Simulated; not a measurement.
**SiH5 (doublet): correlated methods under varied settings at distance Si1–H5 along a hydrogen transfer = 1.613 Å**

Aim: run SiH5 (doublet) at one geometry under a spread of methods and options, and see what each costs and gives.

Computed with an electronic-structure code, Gaussian basis. Level: the settings change from run to run.

11 further runs of the same task are left out: 1 for a mislabelled method, 8 that didn't finish, 2 set aside as unsound or not needed.

## 1. The system

The geometry derives from fragments relaxed apart (PBE0/def2-TZVP) and kept rigid, so it is no stationary point. A hydrogen atom is moved between rigid fragments.

6 atoms, charge 0, spin multiplicity 2.

Atoms are counted from 1 here; the program's logs count them from 0.

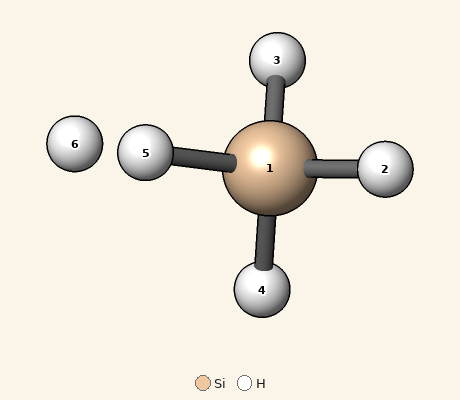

The structure; silicon light orange, hydrogen white; atoms are numbered from 1 in the order of the file.

As a file:

```xyz
6

Si   -0.0809    0.0000    0.0000
H    -0.5758    1.3997    0.0000
H    -0.5758   -0.6999    1.2122
H    -0.5758   -0.6999   -1.2122
H     1.5321    0.0000    0.0000
H     2.4491    0.0000    0.0000
```

## 2. BCCD(T)/STO-3G

Contents of in.yaml:

```yaml
crystal:
  periodic: [false, false, false]
  atoms:
    - {symbol: Si, position_ang: [-0.080890, 0.000000, 0.000000]}
    - {symbol: H, position_ang: [-0.575762, 1.399708, 0.000000]}
    - {symbol: H, position_ang: [-0.575761, -0.699854, 1.212183]}
    - {symbol: H, position_ang: [-0.575762, -0.699854, -1.212183]}
    - {symbol: H, position_ang: [1.532110, 0.000000, 0.000000]}
    - {symbol: H, position_ang: [2.449110, 0.000000, 0.000000]}
basis:
  gaussian: {orbitals: STO-3G}
magnetization: {spin_polarized: false, initial_magnetization: 1}
hamiltonian: {xc: {name: PBE}}
correlation: {method: bccd_t, electrons: outside_noble_gas, diis_vectors: 4}
```

Started as:

```sh
> dft run in.yaml --threads 1 --pin off --events-out ev --progress --plain --max-ram 2393MiB
```

Output:

```text
Functional definition: PBE
  name "PBE"
  cite "Perdew, Burke & Ernzerhof, Phys. Rev. Lett. 77, 3865 (1996) doi:10.1103/PhysRevLett.77.3865"
  parent pbe
  parameter kappa = 0.804
  parameter beta = 0.06672455060314922
  exchange = pbe_x(kappa = kappa, mu = beta*pi^2/3)
  correlation = pbe_c(beta = beta)
154 factors; integrals over basis functions are off by at most 3.2e-5 eV
mean field evaluation 1: about -7858.1210 eV, gradient 1.5e1 eV
mean field evaluation 2: about -7858.0919 eV, gradient 1.5e1 eV
mean field evaluation 4: about -7858.9639 eV, gradient 7.5e-1 eV
mean field evaluation 8: about -7858.9685 eV, gradient 5.3e-3 eV
mean field -7858.96849327 eV, -288.8117651275 hartree, gradient 2.2e-6 eV, S^2 0.750000; 0 other end points of the search recorded, 0 dependent functions left out
mean field evaluation 16: about -7845.8455 eV, gradient 6.7e0 eV
5 core orbitals not correlated: weight in the atoms' cores, before any rotation towards them, 0.999 or more for the frozen orbitals, at most 0.000 for the correlated occupied ones
reference -7846.03462007 eV, -288.3364540543 hartree; 5, 4 occupied and 4, 5 virtual orbitals, 154 factors
second order -1.42023956 eV of doubles, -0.18437747 eV of singles
cycle   1  -2.11667905 eV  change   -5.1e-1 eV  update   6.1e-2
cycle   2  -2.37689671 eV  change   -2.6e-1 eV  update   2.3e-2
cycle   3  -2.38266156 eV  change   -5.8e-3 eV  update   3.9e-3
cycle   4  -2.38607290 eV  change   -3.4e-3 eV  update   1.4e-3
cycle   5  -2.38586211 eV  change    2.1e-4 eV  update   3.6e-4
cycle   6  -2.38586768 eV  change   -5.6e-6 eV  update   1.5e-4
cycle   7  -2.38581630 eV  change    5.1e-5 eV  update   4.8e-5
cycle   8  -2.38582446 eV  change   -8.2e-6 eV  update   1.2e-5
cycle   9  -2.38582400 eV  change    4.6e-7 eV  update   4.2e-6
perturbative correction -0.01169435 eV, -0.0004297594 hartree
Total energy: -7848.43213842 eV, -288.4245612286 hartree
```

It took 1.1 s on 1 thread of Arm Neoverse N1, shared host.

From the report: correlation -2.3975 eV; largest double amplitude 0.09.

## 3. NEVPT4(SD)(15,8)/6-31G

Changes to in.yaml since step 2:

```diff
@@ -10,5 +10,4 @@
 basis:
-  gaussian: {orbitals: STO-3G}
+  gaussian: {orbitals: 6-31G, point_charges: [{charge: -1.00, position_ang: [6.816, -0.405, 0.460]}]}
 magnetization: {spin_polarized: false, initial_magnetization: 1}
-hamiltonian: {xc: {name: PBE}}
-correlation: {method: bccd_t, electrons: outside_noble_gas, diis_vectors: 4}
+correlation: {method: fic_nevpt4_sd, electrons: all, active_space: {window: {electrons: 15, orbitals: 8}}}
```

Same command.

Output:

```text
Functional definition: HF
  name "HF"
  cite "Fock, Z. Phys. 61, 126 (1930) doi:10.1007/BF01340294"
  parent pbe
  exchange = exact_x
  correlation = 0
300 factors; integrals over basis functions are off by at most 6.5e-4 eV
mean field evaluation 1: about -7935.5470 eV, gradient 7.8e0 eV
mean field evaluation 2: about -7935.5499 eV, gradient 7.8e0 eV
mean field evaluation 4: about -7935.9870 eV, gradient 4.6e-1 eV
mean field evaluation 8: about -7935.9950 eV, gradient 5.3e-3 eV
mean field -7935.99502027 eV, -291.6424377843 hartree, gradient 6.9e-6 eV, S^2 0.750000; 0 other end points of the search recorded, 0 dependent functions left out
reference -7935.99502027 eV, -291.6424377843 hartree; 10, 9 occupied and 13, 14 virtual orbitals, 300 factors
state -7935.99502027 eV, -291.6424377843 hartree
state -7935.99502027 eV, -291.6424377843 hartree; corrected -7938.65283198 eV, -291.7401105630 hartree
WARN: 7 active orbitals are nearly empty or full. The corrections depend on them more than the energy does, and are more stable in an active space without them
Total energy: -7938.65283198 eV, -291.7401105630 hartree
```

Wall time 1.4 s (1 thread of Arm Neoverse N1, shared host); peak memory 0.26 GiB.

From the report: 8 determinants; active occupations 2.00, 2.00, 2.00, 2.00, 2.00, 2.00, 2.00, 1.00. The report marks this result as in doubt.

## 4. BCCD on ROHF/6-31G

Changes to in.yaml since step 3:

```diff
@@ -10,4 +10,7 @@
 basis:
-  gaussian: {orbitals: 6-31G, point_charges: [{charge: -1.00, position_ang: [6.816, -0.405, 0.460]}]}
+  gaussian: {orbitals: 6-31G}
 magnetization: {spin_polarized: false, initial_magnetization: 1}
-correlation: {method: fic_nevpt4_sd, electrons: all, active_space: {window: {electrons: 15, orbitals: 8}}}
+hamiltonian: {pseudopotentials: {relativity: scalar}}
+correlation: {method: bccd, electrons: all}
+accuracy: high
+output: {forces: true}
```

Same command.

Output, shortened:

```text
Functional definition: HF
  name "HF"
  cite "Fock, Z. Phys. 61, 126 (1930) doi:10.1007/BF01340294"
  parent pbe
[...]
538 factors; integrals over basis functions are off by at most 4.0e-9 eV
[...]
mean field -7950.82489420 eV, -292.1874255993 hartree, gradient 2.8e-8 eV, S^2 0.750000; 0 other end points of the search recorded, 0 dependent functions left out
reference -7950.82489420 eV, -292.1874255993 hartree; 10, 9 occupied and 13, 14 virtual orbitals, 538 factors
second order -1.97976949 eV of doubles, -0.09876586 eV of singles
cycle   1  -2.58133116 eV  change   -5.0e-1 eV  update   5.8e-2
[...]
cycle  20  -2.81347134 eV  change   -1.5e-9 eV  update  7.7e-10
[...]
Total energy: -7953.63836554 eV, -292.2908187638 hartree
Relativity: scalar
Atom 0 at    -0.080890     0.000000     0.000000 Å, force    -1.517812    -0.000001     0.000000 eV/Å
Atom 1 at    -0.575762     1.399708     0.000000 Å, force    -0.155122     0.552890     0.000000 eV/Å
Atom 2 at    -0.575761    -0.699854     1.212183 Å, force    -0.155121    -0.276444     0.478815 eV/Å
Atom 3 at    -0.575762    -0.699854    -1.212183 Å, force    -0.155121    -0.276444    -0.478815 eV/Å
Atom 4 at     1.532110     0.000000     0.000000 Å, force     1.463224     0.000000    -0.000000 eV/Å
Atom 5 at     2.449110     0.000000     0.000000 Å, force     0.519952    -0.000000    -0.000000 eV/Å
Dipole moment:    -0.004287    -0.000000     0.000000 e Å
```

It took 4.6 s on 1 thread of Arm Neoverse N1, shared host.

From the report: correlation -2.8135 eV; largest double amplitude 0.05.

## 5. CCSDT(Q) on ROHF/6-31G

Changes to in.yaml since step 4:

```diff
@@ -12,4 +12,3 @@
 magnetization: {spin_polarized: false, initial_magnetization: 1}
-hamiltonian: {pseudopotentials: {relativity: scalar}}
-correlation: {method: bccd, electrons: all}
+correlation: {method: ccsdt_q, electrons: outside_noble_gas}
 accuracy: high
```

Same command.

Output, shortened:

```text
Functional definition: HF
  name "HF"
  cite "Fock, Z. Phys. 61, 126 (1930) doi:10.1007/BF01340294"
  parent pbe
[...]
538 factors; integrals over basis functions are off by at most 5.1e-9 eV
[...]
mean field -7935.99883064 eV, -291.6425778129 hartree, gradient 2.9e-8 eV, S^2 0.750000; 0 other end points of the search recorded, 0 dependent functions left out
5 core orbitals not correlated: weight in the atoms' cores, before any rotation towards them, 1.000 or more for the frozen orbitals, at most 0.000 for the correlated occupied ones
reference -7935.99883064 eV, -291.6425778129 hartree; 5, 4 occupied and 13, 14 virtual orbitals, 538 factors
second order -1.88046458 eV of doubles, -0.09858108 eV of singles
cycle   1  -2.47350540 eV  change   -4.9e-1 eV  update   5.9e-2
[...]
cycle  22  -2.75998882 eV  change   5.3e-10 eV  update  2.5e-10
perturbative correction -0.00104325 eV, -0.0000383388 hartree
[...]
Total energy: -7938.75986272 eV, -291.7440438701 hartree
Atom 0 at    -0.080890     0.000000     0.000000 Å, force    -1.508036    -0.000001     0.000000 eV/Å
Atom 1 at    -0.575762     1.399708     0.000000 Å, force    -0.165263     0.583161     0.000000 eV/Å
Atom 2 at    -0.575761    -0.699854     1.212183 Å, force    -0.165263    -0.291580     0.505030 eV/Å
Atom 3 at    -0.575762    -0.699854    -1.212183 Å, force    -0.165263    -0.291580    -0.505030 eV/Å
Atom 4 at     1.532110     0.000000     0.000000 Å, force     1.464852     0.000000    -0.000000 eV/Å
Atom 5 at     2.449110     0.000000     0.000000 Å, force     0.538972    -0.000000    -0.000000 eV/Å
Dipole moment:    -0.003936    -0.000000     0.000000 e Å
```

It took 23 s on 1 thread of Arm Neoverse N1, shared host.

From the report: correlation -2.7610 eV; T1 0.021; largest double amplitude 0.05.

## 6. CCSDT on UHF/def2-mTZVP

Changes to in.yaml since step 5:

```diff
@@ -10,6 +10,6 @@
 basis:
-  gaussian: {orbitals: 6-31G}
-magnetization: {spin_polarized: false, initial_magnetization: 1}
-correlation: {method: ccsdt_q, electrons: outside_noble_gas}
-accuracy: high
+  gaussian: {orbitals: def2-mTZVP}
+magnetization: {spin_polarized: true, initial_magnetization: 1}
+correlation: {method: ccsdt, electrons: outside_noble_gas, diis_vectors: 4}
+scf: {lower_state_search: full}
 output: {forces: true}
```

Same command.

Output, shortened:

```text
Functional definition: HF
  name "HF"
  cite "Fock, Z. Phys. 61, 126 (1930) doi:10.1007/BF01340294"
  parent pbe
[...]
637 factors; integrals over basis functions are off by at most 2.1e-7 eV
[...]
mean field -7937.92279852 eV, -291.7132823284 hartree, gradient 7.9e-7 eV, S^2 0.773848; 8 other end points of the search recorded, 0 dependent functions left out
5 core orbitals not correlated: weight in the atoms' cores, before any rotation towards them, 1.000 or more for the frozen orbitals, at most 0.000 for the correlated occupied ones
reference -7937.92279852 eV, -291.7132823284 hartree; 5, 4 occupied and 27, 28 virtual orbitals, 637 factors
second order -2.42605948 eV of doubles, -0.00000000 eV of singles
cycle   1  -2.92816835 eV  change   -5.0e-1 eV  update   6.5e-2
[...]
cycle  16  -3.29811752 eV  change   -4.3e-7 eV  update   2.6e-7
[...]
Total energy: -7941.22091604 eV, -291.8344859116 hartree
Atom 0 at    -0.080890     0.000000     0.000000 Å, force    -1.534325    -0.000001     0.000000 eV/Å
Atom 1 at    -0.575762     1.399708     0.000000 Å, force     0.000946     0.117664    -0.000000 eV/Å
Atom 2 at    -0.575761    -0.699854     1.212183 Å, force     0.000946    -0.058832     0.101898 eV/Å
Atom 3 at    -0.575762    -0.699854    -1.212183 Å, force     0.000946    -0.058832    -0.101898 eV/Å
Atom 4 at     1.532110     0.000000     0.000000 Å, force     0.766343     0.000000    -0.000000 eV/Å
Atom 5 at     2.449110     0.000000     0.000000 Å, force     0.765143    -0.000000    -0.000000 eV/Å
Dipole moment:    -0.033012    -0.000000     0.000000 e Å
```

Run time: 50 s. Hardware: 1 thread of Arm Neoverse N1, shared host; peak memory 0.49 GiB.

From the report: ⟨S²⟩ of the determinant 0.774 (pure doublet: 0.75); correlation -3.2981 eV; T1 0.017; largest double amplitude 0.05.

## 7. All runs side by side

Where basis and cores are those of an earlier FCI/6-31G run (-7938.7602 eV), and the state is the same kind, the miss against it is given. † marks a result that the program doubts.

```csv
level,correlated,functions,energy (eV),from FCI (meV),time
BCCD(T)/STO-3G (on PBE orbitals),outside noble gas,14,-7848.4321,,1.1 s
"NEVPT4(SD)(15,8)/6-31G (beside a point charge) †",all,23,-7938.6528,,1.4 s
BCCD on ROHF/6-31G (relativity set),all,23,-7953.6384,,4.6 s
CCSDT(Q) on ROHF/6-31G,outside noble gas,23,-7938.7599,0.3,23 s
CCSDT on UHF/def2-mTZVP,outside noble gas,37,-7941.2209,,50 s
```

## 8. Results

| quantity | value |
| --- | --- |
| runs | 5 |
| quickest | BCCD(T)/STO-3G (on PBE orbitals), 1.1 s |
| slowest | CCSDT on UHF/def2-mTZVP, 50 s |

Total energies in different bases, with other cores or another treatment of relativity can't be set against each other. CCSDT on UHF/def2-mTZVP took 47 times as long as BCCD(T)/STO-3G (on PBE orbitals); the jobs differ in more than the method.
